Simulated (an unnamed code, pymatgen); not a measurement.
# Lattice constants of WP₂: measured and computed

WP₂ (space group Cmc2₁, No. 36), a = 3.165 Å, b = 11.160 Å and c = 4.973 Å, as measured (Monatshefte fuer Chemie und verwandte Teile anderer Wissenschaften 114, 817 (1983)). The cell and the atoms were relaxed at zero pressure with six functionals in the unnamed code.

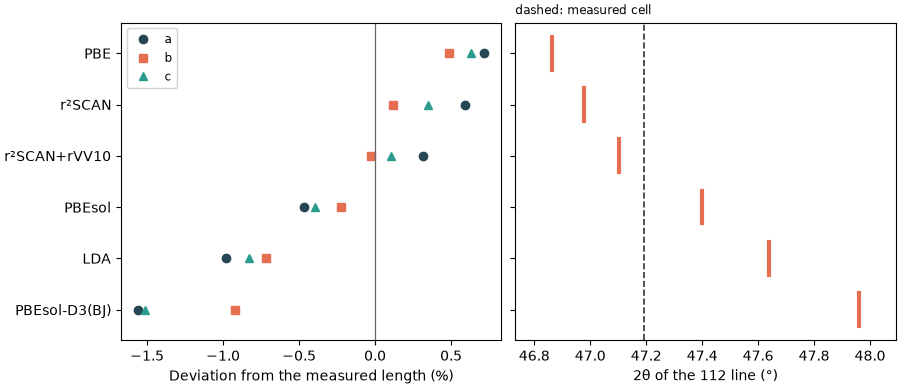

r²SCAN+rVV10 comes closest to the measured volume (+0.4 %); PBEsol-D3(BJ) gives the smallest cell (−3.9 %) and PBE the largest (+1.8 %). LDA, PBEsol and PBE follow in their usual order: LDA binds most strongly, PBE least. The dispersion correction in PBEsol-D3(BJ) makes the cell's volume 2.9 % smaller than with PBEsol alone. In a powder pattern that matters: with Cu Kα radiation (1.5418 Å) the (112) line stands at 47.19° for the measured cell and between 46.86° and 47.96° for the computed ones. The computed cells leave out thermal expansion and zero-point motion, which usually make a real cell slightly larger; the temperature of the measurement isn't recorded.

| functional | a (Å) | b (Å) | c (Å) | volume (%) |
| --- | --- | --- | --- | --- |
| measured | 3.165 | 11.160 | 4.973 |  |
| PBEsol-D3(BJ) | 3.116 | 11.057 | 4.898 | −3.9 |
| LDA | 3.134 | 11.080 | 4.932 | −2.5 |
| PBEsol | 3.150 | 11.135 | 4.954 | −1.1 |
| r²SCAN+rVV10 | 3.175 | 11.157 | 4.978 | +0.4 |
| r²SCAN | 3.184 | 11.173 | 4.990 | +1.1 |
| PBE | 3.188 | 11.214 | 5.005 | +1.8 |

Measured cost of the runs behind these results (P2W), all on 4 threads of Arm Neoverse V2, shared host:

| program | run | level | atoms | k-mesh | cutoff | wall time |
| --- | --- | --- | --- | --- | --- | --- |
| pymatgen | X-ray powder pattern | – | – | – | – | 1.4 s |
| unnamed code | cell relaxation | PBEsol | 6 | 11×11×7 | 420 eV | 45 s |
| unnamed code | cell relaxation | PBE | 6 | 11×11×7 | 420 eV | 35 s |
| unnamed code | cell relaxation | LDA | 6 | 11×11×7 | 420 eV | 39 s |
| unnamed code | cell relaxation | r2SCAN | 6 | 11×11×7 | 500 eV | 84 s |
| unnamed code | cell relaxation | r2SCAN+rVV10 | 6 | 11×11×7 | 500 eV | 87 s |
| unnamed code | cell relaxation | PBEsol-D3(BJ) | 6 | 11×11×7 | 420 eV | 35 s |
